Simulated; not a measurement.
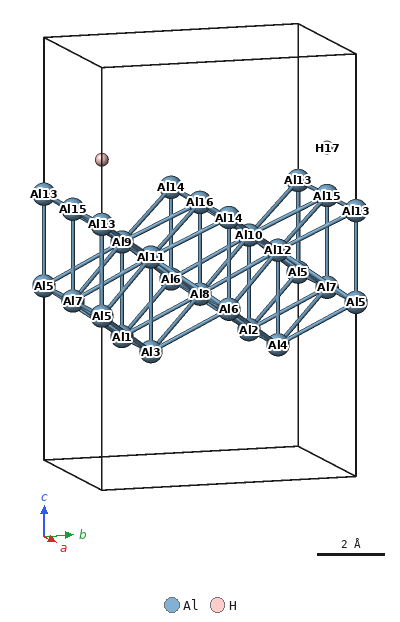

**Figure 1.** The structure (ball-and-stick view of the cell of the calculation, with the vacuum cut short, seen slightly off an axis; atoms are numbered from 1 in the order of the input).

Single-point calculation of Al₈H

Al₈H (slab, 18 atoms in the cell), computed with DFT PBE, scalar-relativistic, plane waves, PAW, no spin polarisation.

The structure derives from an entry of the Crystallography Open Database. Figures and captions count atoms from 1; the log counts them from 0 in places.

Input
```yaml
crystal:
  lattice:
    - [5.7143028096, 0.0, 0.0]
    - [0.0, 8.0812445328, 0.0]
    - [0.0, 0.0, 22.2437981863]
  atoms:
    - { symbol: Al, position: [0.25, 0.25, 0.1798254042] }
    - { symbol: Al, position: [0.25, 0.75, 0.1798254042] }
    - { symbol: Al, position: [0.75, 0.25, 0.1798254042] }
    - { symbol: Al, position: [0.75, 0.75, 0.1798254042] }
    - { symbol: Al, position: [0.0, 0.0, 0.244048955] }
    - { symbol: Al, position: [0.0, 0.5, 0.244048955] }
    - { symbol: Al, position: [0.5, 0.0, 0.244048955] }
    - { symbol: Al, position: [0.5, 0.5, 0.244048955] }
    - { symbol: Al, position: [0.25, 0.25, 0.3102692916] }
    - { symbol: Al, position: [0.25, 0.75, 0.3102692916] }
    - { symbol: Al, position: [0.75, 0.25, 0.3102692916] }
    - { symbol: Al, position: [0.75, 0.75, 0.3102692916] }
    - { symbol: Al, position: [0.0, 0.0, 0.3706110853] }
    - { symbol: Al, position: [0.0, 0.5, 0.3706110853] }
    - { symbol: Al, position: [0.5, 0.0, 0.3706110853] }
    - { symbol: Al, position: [0.5, 0.5, 0.3706110853] }
    - { symbol: H, position: [0.75, -0.0568600539, 0.4483855726] }
    - { symbol: H, position: [0.75, 0.0568600539, 0.4483855726] }
basis:
  ecutwfc: 420
kpoints:
  mp_grid: { grid: [5, 4, 1] }
hamiltonian:
  xc: pbe
scf:
  occupations: { method: gaussian, width: 0.1 }
output:
  forces: true
  eigenvalues: true
  write_density: true
  write_potential: true
  elf: true
  volumetric_format: npy
efield:
  axis: 3
  dipole_correction: true
  ramp_width: 0.04
```

Launched with:
```bash
dft run input.yaml --threads 1 --pin off --max-ram 3072MiB --backend cpu --events-out ev --progress --plain --runs-dir out
```

Log
```
Engine: dft, x86_64-unknown-linux-gnu
Pseudopotentials: kind: paw
Pseudopotential: Al, paw, valence charge 3, recommended cutoff 420 eV (normal), Al.paw
Pseudopotential: H, paw, valence charge 1, recommended cutoff 420 eV (normal), H.paw
Functional definition: PBE
  parameter kappa = 0.804
  parameter beta = 0.06672455060314922
  exchange = pbe_x(kappa = kappa, mu = beta*pi^2/3)
  correlation = pbe_c(beta = beta)
Crystal: 18 atoms, lattice volume = 1027.189 Å³
Basis set: ecut = 420 eV, 20155 PW (Γ), exchange–correlation on 80×120×300 points (8 copies of the dense FFT grid, shifted against one another)
Bands: 43, of which v1, the nominal top of the filled ones, is band 25 counted from 1 (24 counted from 0)
Symmetry: 4 space group operations
Space group: Pmm2 (ITA 25), of the structure as read, at distance tolerance 1.0e-4 Å
k-points: 9 of 20
Non-local potential: Al, projectors of the file, l = 0: 2, l = 1: 2, l = 2: 1
Non-local potential: H, projectors of the file, l = 0: 2, l = 1: 1
PAW form: soft (Blöchl's): semilocal exchange-correlation on the pseudo side does not see the compensation charge
PAW one-centre angular grid: Al, 110 points (default); XC on 64 Gauss nodes
PAW one-centre angular grid: H, 110 points (default); XC on 64 Gauss nodes
Initial density: superposition of atomic densities (neutral atoms: chi_scale 0, normalization atom), corrected by the library's trained network
Initial wavefunctions: pseudopotential atomic-orbital guess
Functional: x = pbe(κ = 0.804, μ = 0.2195149727645171), c = pbe(β = 0.06672455060314922)
SCF iter   1: F=—  HF=-8625.297494 eV  |F-HF|=—  |Δ(HF+E_count)|=         —  Δρ=1.90e-3  dr2=1.17e-1  ethr=1.77e-3  p=0.068 e·Å  D=1.20e-2 V/Å  ΔV_dip=-0.27 eV  dr2_dipole=1.54e-3  V_vac-E_F(+/−)=3.79/4.05 eV  ⟨swp⟩=15.1  Hψ=2750  notcnv=0  defer=1
efield: sawtooth ramp at fractional position 0.7941 (placed from the atoms, in the widest stretch of the axis that holds none; the zero of the levels goes with the place), width 0.0400; the density the first Hamiltonian is built on has a dipole p = 0.068 e·Å; the dipole correction subtracts the counter field D = 1.20e-2 V/Å, which shifts the + side's vacuum level by -0.27 eV against the − side's; the planar-averaged density in the ramp window peaks in size at 1.2e-5 e/Å³
preconditioner: auto → LDOS  [metal: Δε(μ)=0.068 eV  Ē_g=6.129 eV  σ=0.100 eV  W_gap=0.37  n_scr=84 (ndim 8)  ℏωp=8.2 eV  f_vac=0.576  D(μ)=7.45/eV (n_scr^D=24)  β→1.0]
SCF iter   2: F=—  HF=-8625.277577 eV  |F-HF|=—  |Δ(HF+E_count)|=   1.99e-2  Δρ=7.33e-4  dr2=1.11e-2  ethr=2.34e-4  p=0.085 e·Å  D=1.50e-2 V/Å  ΔV_dip=-0.33 eV  dr2_dipole=4.80e-4  V_vac-E_F(+/−)=3.81/4.14 eV  ⟨swp⟩=2.0  Hψ=739  notcnv=0  defer=44
SCF iter   3: F=—  HF=-8625.278331 eV  |F-HF|=—  |Δ(HF+E_count)|=   7.54e-4  Δρ=2.53e-4  dr2=3.18e-3  ethr=2.21e-5  p=0.096 e·Å  D=1.69e-2 V/Å  ΔV_dip=-0.37 eV  dr2_dipole=2.24e-4  V_vac-E_F(+/−)=3.78/4.15 eV  ⟨swp⟩=2.0  Hψ=535  notcnv=0  defer=44
SCF iter   4: F=—  HF=-8625.278090 eV  |F-HF|=—  |Δ(HF+E_count)|=   2.40e-4  Δρ=1.05e-4  dr2=3.68e-4  ethr=6.36e-6  p=0.095 e·Å  D=1.68e-2 V/Å  ΔV_dip=-0.37 eV  dr2_dipole=1.59e-5  V_vac-E_F(+/−)=3.78/4.15 eV  ⟨swp⟩=2.7  Hψ=506  notcnv=0  defer=44
SCF iter   5: F=—  HF=-8625.278074 eV  |F-HF|=—  |Δ(HF+E_count)|=   1.70e-5  Δρ=2.76e-5  dr2=3.34e-5  ethr=7.36e-7  p=0.096 e·Å  D=1.69e-2 V/Å  ΔV_dip=-0.38 eV  dr2_dipole=1.16e-6  V_vac-E_F(+/−)=3.78/4.15 eV  ⟨swp⟩=2.1  Hψ=506  notcnv=0  defer=44
SCF iter   6: F=—  HF=-8625.278349 eV  |F-HF|=—  |Δ(HF+E_count)|=   2.76e-4  Δρ=5.77e-6  dr2=9.70e-7  ethr=6.69e-8  p=0.096 e·Å  D=1.69e-2 V/Å  ΔV_dip=-0.38 eV  dr2_dipole=6.52e-8  V_vac-E_F(+/−)=3.78/4.15 eV  ⟨swp⟩=2.3  Hψ=635  notcnv=0  defer=41
SCF iter   7: F=-8625.278350 eV  HF=-8625.278350 eV  |F-HF|=8.57e-8  |Δ(HF+E_count)|=   8.58e-7  Δρ=1.26e-6  dr2=3.71e-8  ethr=2.00e-10  p=0.096 e·Å  D=1.69e-2 V/Å  ΔV_dip=-0.38 eV  dr2_dipole=2.16e-9  V_vac-E_F(+/−)=3.78/4.16 eV  ⟨swp⟩=29.8  Hψ=3998  notcnv=0
SCF 1 converged in 7 iterations: F = -8625.278350 eV  dr2 = 3.71e-8
  greatest PAW one-centre occupation: 0.493 electrons in one spin orbital (limit 2), on the Al atom at site 14 (counted from 0), in its partial waves of l = 0
WARN: The output density's exchange-correlation potential varies sharply where the density is thin. Do not read a vacuum level from v_tot or v_xc, or from such a field of the output density. On a cell that repeats whose density bears no net charge and no dipole along the vacuum's axis use v_es (v_loc + v_h of the components); under efield.dipole_correction with no amplitude use v_es + v_field, which holds any external_charges[].barrier, or the levels of the report's work_function block, which leave it out; under a non-zero efield.amplitude the vacuum is tilted and has no level; on a cell that repeats and bears such a dipole with no correction it is tilted too, and efield.dipole_correction with no amplitude gives each side of its ramp a level where efield: is served; in a cell that repeats whose density bears a net charge (total_charge, or a fill off its count) it is curved and has none; of a slab under crystal.periodic whose density bears no net charge use v_es, which has a level on each side, short of where the two are joined; of another it falls or rises all the way out and has none; of a slab beside external_charges read slab_vacuum_level instead, which it has where they leave it neutral. The grid or the basis barely resolves most such structure, and the values can differ between equally converged runs; as a rule a tighter scf.convergence.dr2_threshold does not remove it. Where the density itself ripples (under the LDA too) a higher basis.ecutwfc lessens it. The files hold the spikes' plane waves up to the density's cutoff. Files: v_tot_of_output_density and the like, and their columns of v_z.tsv (output.write_potential); v_xc_of_output_density and the like, and their columns of v_comp_z.tsv (output.write_potential_components). Measured: with its Gaussian average of σ = 0.25 Å subtracted twice, the exchange-correlation potential is over 0.1 eV at 7 of the grid points where the equally averaged density (valence and model cores) is under 1e-3 e/Å³, and 0.122 eV at the most among them, at an averaged density of 1.8e-8 e/Å³. The input density's (outcome.potential() and, of a run that writes arrays, v_tot and v_xc) is over 0.1 eV, so measured, at 29 points of its own thin density, 0.200 eV at the most. See output.write_potential in the manual, Limitations
SCF converged after 7 iterations
Free energy (F): -8625.278350 eV
Harris-Foulkes:  -8625.278350 eV  (|F-HF|=8.57e-8)
Internal energy: -8625.240710 eV  (E = F + TS)
E sigma→0 (E₀):  -8625.259530 eV
Entropy (-TS):   -0.037640 eV (-2.091 meV/atom)
Fermi energy:    -0.792612 eV
Dipole field:    D = 0.016924 V/Å  (p = 0.096071 e·Å, saw-weighted, corrected)
Work function:   Φ+ = 3.7791 eV   Φ− = 4.1555 eV
Levels:          The Fermi level and band energies are counted from a zero that moves with the ramp; work functions are not
--- Per-component energies (eV) ---
  E_band       = -244.096579
  E_kinetic    = 362.288715
  E_local      = -9290.252508  (includes V_loc(G=0)·N_el)
  E_nonlocal   = 172.000905
  E_hartree    = 4517.118704
  E_xc         = -636.903409
  E_vxc        = -463.805408  (∫ρ·V_xc dr)
  E_paw        = -7477.484785  (= ΣΔE_a)
  E_vpaw       = -59.151431  (= ΣTr[D̂ρ^β])
  E_aug_tail   = -0.002284  (compensation charges beyond the density's cutoff)
  E_efield     = 0.000813  (sawtooth field / dipole correction)
  E_vefield    = 0.585675  (∫n·V_field dr)
  E_ewald      = 3727.993139
  E_smearing   = -0.037640  (= −TS)
  E_closure    = -0.000000  (closes the sum)
  Σ components = -8625.278350   (vs F -8625.278350, Δ=0.00e0)
--- Forces (eV/Å), atoms counted from 1 ---
  atom   1  Al     0.00000000     0.04151258     0.11280117
  atom   2  Al     0.00000000    -0.04151258     0.11280117
  atom   3  Al     0.00000000    -0.03449240     0.20071643
  atom   4  Al     0.00000000     0.03449240     0.20071643
  atom   5  Al     0.16727395     0.00000000    -0.26578836
  atom   6  Al     0.08971749     0.00000000    -0.18775620
  atom   7  Al    -0.16727395     0.00000000    -0.26578836
  atom   8  Al    -0.08971749     0.00000000    -0.18775620
  atom   9  Al    -0.00000000    -0.03350050    -0.13947227
  atom  10  Al    -0.00000000     0.03350050    -0.13947227
  atom  11  Al     0.00000000    -0.18440516     0.16732095
  atom  12  Al     0.00000000     0.18440516     0.16732095
  atom  13  Al     0.59117065     0.00000000    -0.53332869
  atom  14  Al     0.01722450     0.00000000     0.01556076
  atom  15  Al    -0.59117065     0.00000000    -0.53332869
  atom  16  Al    -0.01722450     0.00000000     0.01556076
  atom  17  H      0.00000000     2.79342919     0.62994802
  atom  18  H      0.00000000    -2.79342919     0.62994802
  max |Σ_I F_I| component: 3.63e-6 eV/Å
--- Band table (eV; the first three rows and the last of 9) ---
  k-point 0: bands = ["-11.0272", "-9.5353", "-8.7459", "-8.7379", "-8.1954", "-6.5834", "-6.5282", "-6.4142", "-6.1851", "-5.0371", "-4.5357", "-4.5244", "-4.3433", "-4.2096", "-4.1622", "-4.1083", "-3.1555", "-2.8646", "-2.8570", "-2.4149", "-2.3775", "-1.8010", "-1.6324", "-1.5904", "-1.3041", "-1.0486", "-0.8426", "-0.6283", "0.0932", "0.5007", "0.8115", "0.9104", "0.9900", "1.2425", "1.2730", "1.3014", "1.3082", "1.6749", "2.0141", "2.0852", "2.3304", "2.6988", "2.9015"]
  k-point 1: bands = ["-10.8902", "-9.8512", "-9.3045", "-8.2101", "-7.5546", "-7.0843", "-6.4477", "-6.3862", "-5.3688", "-5.3300", "-5.2849", "-4.8734", "-4.2742", "-4.0357", "-4.0023", "-3.6904", "-3.3783", "-3.3145", "-2.8272", "-2.7802", "-2.2083", "-1.9002", "-1.5971", "-1.0292", "-0.8843", "-0.8221", "-0.7390", "-0.2035", "-0.0698", "-0.0026", "0.2659", "0.3795", "0.4237", "1.0134", "1.3484", "1.5461", "1.7853", "1.9823", "2.1675", "2.1718", "2.3570", "2.4160", "2.5670"]
  k-point 2: bands = ["-10.5204", "-10.4428", "-9.3280", "-8.0492", "-7.6341", "-6.0491", "-6.0334", "-6.0105", "-5.9771", "-5.9745", "-5.9551", "-4.9309", "-4.4917", "-3.6889", "-3.6766", "-3.6547", "-3.5364", "-3.4123", "-3.3527", "-1.9507", "-1.7116", "-1.7051", "-1.6473", "-1.6421", "-1.3731", "-0.8120", "-0.5392", "-0.5337", "-0.3889", "-0.0815", "0.3977", "0.8371", "0.8965", "0.9158", "0.9287", "1.1949", "1.6796", "2.0304", "2.2627", "2.3694", "2.4192", "2.6112", "2.7149"]
  k-point 8: bands = ["-9.8988", "-9.7256", "-9.2420", "-8.8337", "-8.6689", "-7.3384", "-7.1048", "-6.4562", "-6.2781", "-5.2839", "-5.2775", "-4.4265", "-4.4248", "-4.2273", "-3.9663", "-3.3641", "-3.0729", "-2.7425", "-2.6778", "-1.9244", "-1.8820", "-1.8710", "-1.8425", "-1.3103", "-1.0155", "-0.3262", "0.0369", "0.4076", "0.4389", "0.4990", "0.7209", "0.7501", "1.1003", "1.5759", "1.7823", "1.7825", "2.0526", "2.3464", "2.3846", "2.7430", "2.9675", "3.0275", "3.1278"]
```

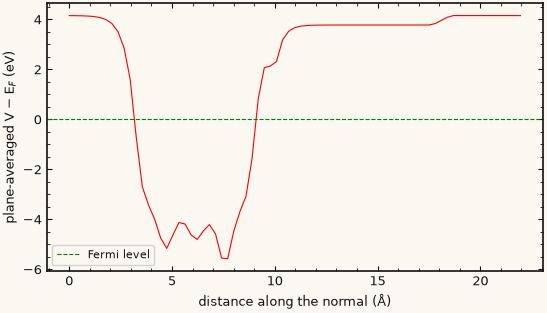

**Figure 2.** Plane average of the electrostatic potential energy of an electron across the cell, from the Fermi level. The vacuum level lies 3.78 eV above the Fermi level on the upper side and 4.16 eV on the lower.

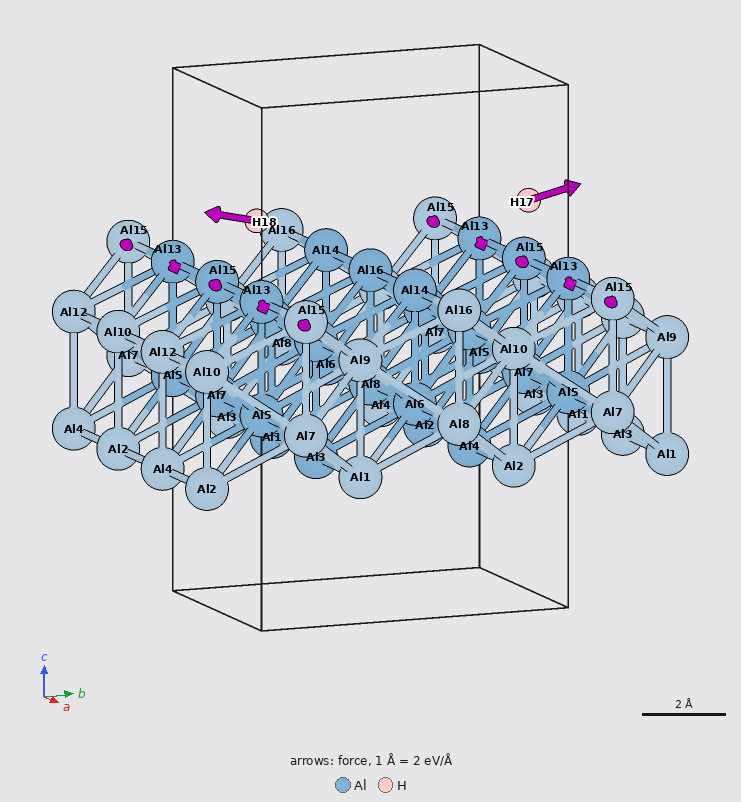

**Figure 3.** Forces on the atoms as pink arrows (ball-and-stick view of the cell of the calculation, with the vacuum cut short, seen slightly off an axis; neighbours outside the cell are drawn fainter; atoms are numbered from 1 in the order of the input); the smallest are left out. The largest act on H17, H18 (2.86 eV/Å). The geometry is not a stationary point of this energy.

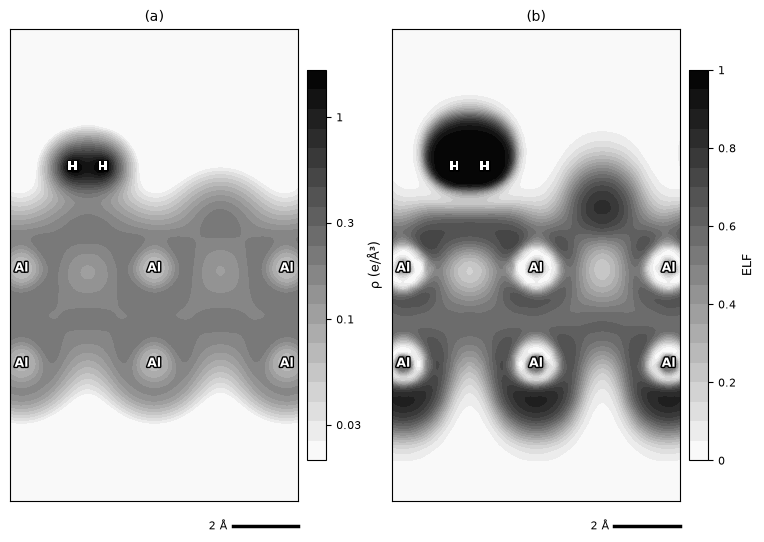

**Figure 4.** (a) valence pseudo-density; (b) electron localisation function on the (100) plane of the calculation cell, a cut from vacuum to vacuum. The section cuts through Al and H sites. Al–Al (2.90 Å): ρ is about 0.19 e/Å³ halfway; the ELF is about 0.60 at the midpoint; no shared electron pair. The density dies away to nearly zero in the vacuum. The fields are those of the smooth PAW valence density.

Summary

| quantity | value |
| --- | --- |
| outcome | converged |
| electrons treated | 50 |
| free energy | −8625.2784 eV |
| work function, top face | 3.78 eV |
| work function, bottom face | 4.16 eV |
| Fermi energy | −0.793 eV |
| gap on the k-point mesh | none (metallic) |
| work function (upper face) | 3.78 eV |
| largest force (length of the vector) | 2.864 eV/Å |
| hardware | 1 thread of Intel Xeon @ 2.50GHz (Skylake/Cascade Lake), 32 GiB of memory available, shared host |
| wall time | 43 s |
| peak memory | 1 GiB |

Notes

Warnings of the run: the exchange-correlation potential is rough where the density is thin.
